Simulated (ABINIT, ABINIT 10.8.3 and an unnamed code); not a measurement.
# SiO2 (P6_222): one GW calculation in two programs

Aim: repeat a many-body step on SiO2 (P6_222) in a second program.

Main program and level: ABINIT 10.8.3 and the unnamed code; LDA and many-body steps on it, plane waves.

The database entry behind the starting cell is an old determination (1926), so it need not match the best structure at ambient conditions.

### Step 1. Starting point

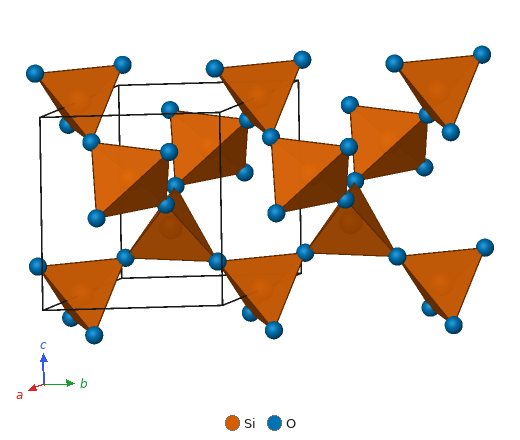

Start, viewed slightly off an axis; silicon orange, oxygen blue. 1×2×1 cells are drawn. Some periodic images of atoms are drawn too.

The cell and positions come from the Crystallography Open Database and are kept as given unless a step says otherwise.

### Step 2. Empty states on the mesh, 3×3×2 mesh, 237 bands

This step: ABINIT 10.8.3; DFT, LDA, plane waves, norm-conserving pseudopotentials.

The sums over transitions need many empty states on a uniform mesh; this step solves for them.

run.abi reads:

```
acell 3*1.0 Angstrom
rprim 
  5.013000000017 -0.000000000004 0.000000000000
  -2.506500000005 4.341385349188 0.000000000000
  0.000000000000 0.000000000000 5.470000000000
ntypat 2
znucl 14 8
natom 9
typat 1 1 1 2 2 2 2 2 2
xred 
  0.500000000000 0.500000000000 0.333333333333
  0.000000000000 0.500000000000 0.666666666667
  0.500000000000 0.000000000000 -0.000000000000
  0.197000000000 0.803000000000 0.833333333333
  0.394000000000 0.197000000000 0.166666666667
  0.197000000000 0.394000000000 0.500000000000
  0.803000000000 0.197000000000 0.833333333333
  0.606000000000 0.803000000000 0.166666666667
  0.803000000000 0.606000000000 0.500000000000
pp_dirpath "pseudos"
pseudos "Si.upf, O.upf"
ecut 36
ngkpt 3 3 2
nshiftk 1
shiftk 0 0 0
kptopt 1
chksymbreak 0
iscf -2
irdden 1
istwfk *1
nband 237
nbdbuf 20
tolwfr 1e-09
nstep 60
prtvol 0
indata_prefix "in"
outdata_prefix "out"
tmpdata_prefix "tmp"
```

On the command line:

```bash
$ OMP_NUM_THREADS=1 mpirun -n 4 abinit run.abi > log
```

Numbers of over 12 decimals in the logs are rounded to 6 here.

What it wrote:

```text
.Version 10.8.3 of ABINIT. v10.8.2 released Aug 2026.

 Symmetries : space group P6_2 2 2 (#180); Bravais hP (primitive hexag.)
[... echo of the input left out ...]
== DATASET  1 ==================================================================
-   mpi_nproc: 4, omp_nthreads: 1 (-1 if OMP is not activated)

--- !DatasetInfo
iteration_state: {dtset: 1, }
dimensions: {natom: 9, nkpt: 6, mband: 237, nsppol: 1, nspinor: 1, nspden: 1, mpw: 8320, }
cutoff_energies: {ecut:  36.0, pawecutdg:  -1.0, }
[...]
2.76609    2.76609    2.76950    2.76950    2.78441    2.78441    2.78646    2.78829
   2.84051    2.84051    2.86174    2.86174    2.87390    2.87391    2.90378    2.90506
   2.91144    2.92917    2.93459    2.93923    2.94002
 prteigrs : prtvol=0 or 1, do not print more k-points.

== END DATASET(S) ==============================================================
================================================================================

 -outvars: echo values of variables after computation  --------
            nband         237
             nkpt           6
          spgroup         180
 [... the other variables as echoed above ...]

 Calculation completed.
```

Wall time 2.5 min (4 MPI ranks of Arm Neoverse V2, shared host); peak memory 0.55 GiB.

Numbers from this step:

* gap: 5.373 eV
* k of the valence top: 0, 0, 0.5
* k of the conduction bottom: 0, 0, 0
* least direct gap: 5.488 eV
* k points computed: 6
* lowest point of the top converged band, above the valence top: 74.7948 eV

On this mesh the gap is 5.373 eV.

The density comes from a self-consistent run that is not shown.

### Step 3. Screening, 3×3×2 mesh, 102 bands, screening to 114.3 eV

The RPA dielectric matrix is built and inverted for each q.

This step: RPA screening on LDA, plane waves, norm-conserving pseudopotentials.

Changes to run.abi since step 2:

```diff
@@ -27,10 +27,11 @@
 chksymbreak 0
-iscf -2
-irdden 1
 istwfk *1
-nband 237
-nbdbuf 20
-tolwfr 1e-09
-nstep 60
-prtvol 0
+occopt 1
+irdwfk 1
+optdriver 3
+nband 102
+ecuteps 4.2
+inclvkb 2
+awtr 1
+symchi 1
 indata_prefix "in"
```

What it wrote:

```text
.Version 10.8.3 of ABINIT. v10.8.2 released Aug 2026.

 Symmetries : space group P6_2 2 2 (#180); Bravais hP (primitive hexag.)
[... echo of the input left out ...]
== DATASET  1 ==================================================================
-   mpi_nproc: 4, omp_nthreads: 1 (-1 if OMP is not activated)

--- !DatasetInfo
iteration_state: {dtset: 1, }
dimensions: {natom: 9, nkpt: 6, mband: 102, nsppol: 1, nspinor: 1, nspden: 1, mpw: 8320, }
cutoff_energies: {ecut:  36.0, pawecutdg:  -1.0, }
electrons: {nelect:   4.80000000E+01, charge:   0.00000000E+00, occopt:   1.00000000E+00, tsmear:   1.00000000E-02, }

 SCREENING: Calculation of the susceptibility and dielectric matrices

 Based on a program developped by R.W. Godby, V. Olevano, G. Onida, and L. Reining.
 Incorporated in ABINIT by V. Olevano, G.-M. Rignanese, and M. Torrent.
.Using double precision arithmetic ; gwpc =  8

[... cell and pseudopotentials left out ...]
--------------------------------------------------------------------------------

 ==== K-mesh for the wavefunctions ====
 Number of points in the irreducible wedge :     6
[... list of points left out ...]
 Together with 12 symmetry operations and time-reversal symmetry
 yields    18 points in the full Brillouin Zone.

 ==== Q-mesh for the screening function ====
 Number of points in the irreducible wedge :     6
[... list of points left out ...]
 Together with 12 symmetry operations and time-reversal symmetry
 yields    18 points in the full Brillouin Zone.

 setmesh: FFT mesh size selected  =    36x   36x   45
          total number of points  =        58320

 vcoul_init : cutoff-mode = AUXILIARY_FUNCTION
 q-points for optical limit:   1
     1)      0.000010    0.000020    0.000030

- screening: taking advantage of time-reversal symmetry
- Maximum band index for partially occupied states nbvw = 24
- Remaining bands to be divided among processors   nbcw = 78
- Number of bands treated by each node ~19

 Number of electrons calculated from density =   48.0000; Expected =   48.0000
 average of density, n =  0.059749
 r_s =    1.5868
 omega_plasma =   23.5788 [eV]

 calculating chi0 at frequencies [eV] :
  1    0.000000E+00    0.000000E+00
  2    0.000000E+00    2.357877E+01

--------------------------------------------------------------------------------
  q-point number  1        q = ( 0.000000, 0.000000, 0.000000) [r.l.u.]
--------------------------------------------------------------------------------
[... chi0 elements left out ...]
 For q-point:  0.000010 0.000020 0.000030
  dielectric constant =   2.3553
  dielectric constant without local fields =   2.5468

  Average fulfillment of the sum rule on Im[epsilon] for q-point    1 :     45.07  [%]
[... wings left out ...]
  q-point number  2        q = ( 0.333333, 0.000000, 0.000000) [r.l.u.]
--------------------------------------------------------------------------------
[... chi0 elements left out ...]
  Average fulfillment of the sum rule on Im[epsilon] for q-point    2 :     53.77  [%]

 [... 4 further q-points ...]
```

Wall time 48 s (4 MPI ranks); peak memory 1.7 GiB.

This step gave:

- ε∞ with local fields, on this mesh, along the program's q direction: 2.355
- the same without local fields: 2.547
- plasma frequency: 23.58 eV
- plane waves in the screening matrix: 339

Local fields lower ε∞ by 8 %. On a Γ-centred mesh this coarse the value itself is usually too large, while a short band sum pulls it down.

### Step 4. ABINIT, norm-conserving, Godby-Needs plasmon pole

The self-energy is evaluated for the states that the input lists, and the levels follow from it, in one-shot runs by the linearised quasiparticle equation.

This step: G0W0 on LDA, plane waves, norm-conserving pseudopotentials.

Changes to run.abi since step 3:

```diff
@@ -30,8 +30,17 @@
 irdwfk 1
-optdriver 3
+optdriver 4
 nband 102
+gwcalctyp 0
+ecutsigx 36
+symsigma 1
+nkptgw 2
+kptgw 
+  0.0000000000 0.0000000000 0.5000000000
+  0.0000000000 0.0000000000 0.0000000000
+bdgw 
+  23 26
+  22 27
 ecuteps 4.2
-inclvkb 2
-awtr 1
-symchi 1
+irdscr 1
+ppmodel 1
 indata_prefix "in"
```

What it wrote:

```text
.Version 10.8.3 of ABINIT. v10.8.2 released Aug 2026.

 Symmetries : space group P6_2 2 2 (#180); Bravais hP (primitive hexag.)
[... echo of the input left out ...]
== DATASET  1 ==================================================================
-   mpi_nproc: 4, omp_nthreads: 1 (-1 if OMP is not activated)

--- !DatasetInfo
iteration_state: {dtset: 1, }
dimensions: {natom: 9, nkpt: 6, mband: 102, nsppol: 1, nspinor: 1, nspden: 1, mpw: 8320, }
cutoff_energies: {ecut:  36.0, pawecutdg:  -1.0, }
electrons: {nelect:   4.80000000E+01, charge:   0.00000000E+00, occopt:   1.00000000E+00, tsmear:   1.00000000E-02, }

 SIGMA: Calculation of the GW corrections

 Based on a program developped by R.W. Godby, V. Olevano, G. Onida, and L. Reining.
 Incorporated in ABINIT by V. Olevano, G.-M. Rignanese, and M. Torrent.
.Using double precision arithmetic ; gwpc =  8

[... cell and pseudopotentials left out ...]
--------------------------------------------------------------------------------

 ==== K-mesh for the wavefunctions ====
 Number of points in the irreducible wedge :     6
[... list of points left out ...]
 Together with 12 symmetry operations and time-reversal symmetry
 yields    18 points in the full Brillouin Zone.

 ==== Q-mesh for screening function ====
 Number of points in the irreducible wedge :     6
[... list of points left out ...]
 Together with 12 symmetry operations and time-reversal symmetry
 yields    18 points in the full Brillouin Zone.

 vcoul_init : cutoff-mode = AUXILIARY_FUNCTION
 q-points for optical limit:   1
     1)      0.000010    0.000020    0.000030
 setmesh: FFT mesh size selected  =    45x   45x   60
          total number of points  =       121500

 Number of electrons calculated from density =   48.0000; Expected =   48.0000
 average of density, n =  0.059749
 r_s =    1.5868
 omega_plasma =   23.5788 [eV]

 === KS Band Gaps ===
  >>>> For spin  1
   Minimum direct gap =   5.4877 [eV], located at k-point      :   0.0000  0.0000  0.0000
   Fundamental gap    =   5.3731 [eV], Top of valence bands at :   0.0000  0.0000  0.5000
                                       Bottom of conduction at :   0.0000  0.0000  0.0000
 SIGMA fundamental parameters:
 PLASMON POLE MODEL  1
 number of plane-waves for SigmaX                 8277
 number of plane-waves for SigmaC and W            339
 number of plane-waves for wavefunctions          8277
 number of bands                                   102
 number of independent spin polarizations            1
 number of spinorial components                      1
 number of k-points in IBZ                           6
 number of q-points in IBZ                           6
 number of symmetry operations                      12
 number of k-points in BZ                           18
 number of q-points in BZ                           18
 number of frequencies for dSigma/dE                 9
 frequency step for dSigma/dE [eV]                0.25
 number of omega for Sigma on real axis              0
 max omega for Sigma on real axis  [eV]           0.00
 zcut for avoiding poles [eV]                     0.10

 EPSILON^-1 parameters (SCR file):
 dimension of the eps^-1 matrix on file            339
 dimension of the eps^-1 matrix used               339
 number of plane-waves for wavefunctions          8277
 number of bands                                   102
 number of q-points in IBZ                           6
 number of frequencies                               2
 number of real frequencies                          1
 number of imag frequencies                          1

 matrix elements of self-energy operator (all in [eV])

 Perturbative Calculation

--- !SelfEnergy_ee
iteration_state: {dtset: 1, }
kpoint     : [   0.000,    0.000,    0.500, ]
spin       : 1
KS_gap     :    7.208
QP_gap     :   10.345
Delta_QP_KS:    3.137
data: !SigmaeeData |
     Band     E0 <VxcDFT>   SigX SigC(E0)      Z dSigC/dE  Sig(E)    E-E0       E
       23  -0.181 -19.875 -25.701   4.373   0.813  -0.230 -21.057  -1.181  -1.363
       24  -0.181 -19.875 -25.701   4.373   0.813  -0.230 -21.057  -1.181  -1.363
       25   7.027 -12.012  -7.075  -2.669   0.862  -0.159 -10.056   1.955   8.983
       26   7.027 -12.012  -7.075  -2.669   0.862  -0.159 -10.056   1.955   8.983

--- !SelfEnergy_ee
iteration_state: {dtset: 1, }
kpoint     : [   0.000,    0.000,    0.000, ]
spin       : 1
KS_gap     :    5.488
QP_gap     :    8.336
Delta_QP_KS:    2.848
data: !SigmaeeData |
     Band     E0 <VxcDFT>   SigX SigC(E0)      Z dSigC/dE  Sig(E)    E-E0       E
       22  -0.677 -19.048 -24.867   4.261   0.814  -0.228 -20.317  -1.269  -1.946
       23  -0.677 -19.048 -24.867   4.261   0.814  -0.228 -20.317  -1.269  -1.946
       24  -0.296 -19.821 -25.621   4.348   0.813  -0.230 -21.002  -1.181  -1.477
       25   5.192 -10.597  -5.927  -2.757   0.872  -0.147  -8.930   1.667   6.859
       26   8.457 -11.660  -6.244  -2.900   0.861  -0.162  -9.495   2.165  10.622
       27   8.457 -11.660  -6.244  -2.900   0.861  -0.162  -9.495   2.165  10.622

== END DATASET(S) ==============================================================
================================================================================

 -outvars: echo values of variables after computation  --------
           etotal      0.0000000000E+00
            nband         102
             nkpt           6
          spgroup         180
 [... the other variables as echoed above ...]

 Calculation completed.
```

Elapsed: 10 s, on 4 MPI ranks; peak memory 1.2 GiB.

Numbers from this step:

| Quantity | Value |
| --- | --- |
| G0W0 gap on the points computed | 8.222 eV |
| starting gap on the mesh | 5.373 eV |
| k of the valence top | 0, 0, 0.5 |
| k of the conduction bottom | 0, 0, 0 |
| Z at the valence top | 0.813 |
| Z at the conduction bottom | 0.872 |
| least direct G0W0 gap on the computed points | 8.336 eV |

The gap on the mesh goes from 5.37 eV to 8.22 eV, a correction of +2.85 eV.

### Step 5. Screening, 3×3×2 mesh, 102 bands, screening to 114.3 eV

This step: RPA screening on LDA, plane waves, norm-conserving pseudopotentials.

Changes to run.abi since step 4:

```diff
@@ -30,17 +30,14 @@
 irdwfk 1
-optdriver 4
+optdriver 3
 nband 102
-gwcalctyp 0
-ecutsigx 36
-symsigma 1
-nkptgw 2
-kptgw 
-  0.0000000000 0.0000000000 0.5000000000
-  0.0000000000 0.0000000000 0.0000000000
-bdgw 
-  23 26
-  22 27
 ecuteps 4.2
-irdscr 1
-ppmodel 1
+inclvkb 2
+awtr 1
+symchi 1
+gwcalctyp 2
+nfreqre 16
+freqremax 40 eV
+nfreqim 8
+spmeth 1
+nomegasf 120
 indata_prefix "in"
```

What it wrote:

```text
.Version 10.8.3 of ABINIT. v10.8.2 released Aug 2026.

 Symmetries : space group P6_2 2 2 (#180); Bravais hP (primitive hexag.)
[... echo of the input left out ...]
== DATASET  1 ==================================================================
-   mpi_nproc: 4, omp_nthreads: 1 (-1 if OMP is not activated)

--- !DatasetInfo
iteration_state: {dtset: 1, }
dimensions: {natom: 9, nkpt: 6, mband: 102, nsppol: 1, nspinor: 1, nspden: 1, mpw: 8320, }
cutoff_energies: {ecut:  36.0, pawecutdg:  -1.0, }
electrons: {nelect:   4.80000000E+01, charge:   0.00000000E+00, occopt:   1.00000000E+00, tsmear:   1.00000000E-02, }

 SCREENING: Calculation of the susceptibility and dielectric matrices

 Based on a program developped by R.W. Godby, V. Olevano, G. Onida, and L. Reining.
 Incorporated in ABINIT by V. Olevano, G.-M. Rignanese, and M. Torrent.
.Using double precision arithmetic ; gwpc =  8

[... cell and pseudopotentials left out ...]
--------------------------------------------------------------------------------

 ==== K-mesh for the wavefunctions ====
 Number of points in the irreducible wedge :     6
[... list of points left out ...]
 Together with 12 symmetry operations and time-reversal symmetry
 yields    18 points in the full Brillouin Zone.

 ==== Q-mesh for the screening function ====
 Number of points in the irreducible wedge :     6
[... list of points left out ...]
 Together with 12 symmetry operations and time-reversal symmetry
 yields    18 points in the full Brillouin Zone.

 setmesh: FFT mesh size selected  =    36x   36x   45
          total number of points  =        58320

 vcoul_init : cutoff-mode = AUXILIARY_FUNCTION
 q-points for optical limit:   1
     1)      0.000010    0.000020    0.000030

- screening: taking advantage of time-reversal symmetry
- Maximum band index for partially occupied states nbvw = 24
- Remaining bands to be divided among processors   nbcw = 78
- Number of bands treated by each node ~19

 Number of electrons calculated from density =   48.0000; Expected =   48.0000
 average of density, n =  0.059749
 r_s =    1.5868
 omega_plasma =   23.5788 [eV]

 calculating chi0 at frequencies [eV] :
  1    0.000000E+00    0.000000E+00
  2    2.666667E+00    0.000000E+00
  3    5.333333E+00    0.000000E+00
[...]
23    0.000000E+00    6.005104E+01
 24    0.000000E+00    8.455251E+01

--------------------------------------------------------------------------------
  q-point number  1        q = ( 0.000000, 0.000000, 0.000000) [r.l.u.]
--------------------------------------------------------------------------------
[... chi0 elements left out ...]
  [... further frequencies ...]

 No. of calculated frequencies >  15, stop printing
 For q-point:  0.000010 0.000020 0.000030
  dielectric constant =   2.3559
  dielectric constant without local fields =   2.5476

  Average fulfillment of the sum rule on Im[epsilon] for q-point    1 :     45.07  [%]
[... wings left out ...]
  q-point number  2        q = ( 0.333333, 0.000000, 0.000000) [r.l.u.]
--------------------------------------------------------------------------------
[... chi0 elements left out ...]
  [... further frequencies ...]

 No. of calculated frequencies >  15, stop printing
  Average fulfillment of the sum rule on Im[epsilon] for q-point    2 :     53.77  [%]

 [... 4 further q-points ...]
```

The job ended after 63 s (4 MPI ranks; peak memory 2.2 GiB).

This step gave:

```yaml
eps_infinity_with_local_fields_on_this_mesh_along_the_program_s_q_direction: 2.356
the_same_without_local_fields: 2.548
plasma_frequency: 23.58 eV
plane_waves_in_the_screening_matrix: 339
```

(Part 1 of 2 ends here.)

[Paths, hosts, dates, memory and timing lines, banners, echoed tables and standing remarks are left out of the program output.]

[Logs are printed without paths, hosts, clocks, repeated set-up lines and the standing remarks that a program may print on its own settings, such as how far it seeks lower states.]

[Runs of the session that timed out or met a known fault of the program may be left out.]

[Hosts, paths, dates, database ids (printed as entryN), source tags and the programs' standing remarks are cut or masked in the printed files.]

[G0W0 gaps are taken among the corrected bands and points alone; a level outside them can change the order at an edge.]

[Where the unnamed code stands beside ABINIT at settings called matched, ABINIT's density can come from a denser mesh and the files from another edition; pairs whose starting gaps differed by over 0.03 eV were left out, so agreement reads better than it is.]
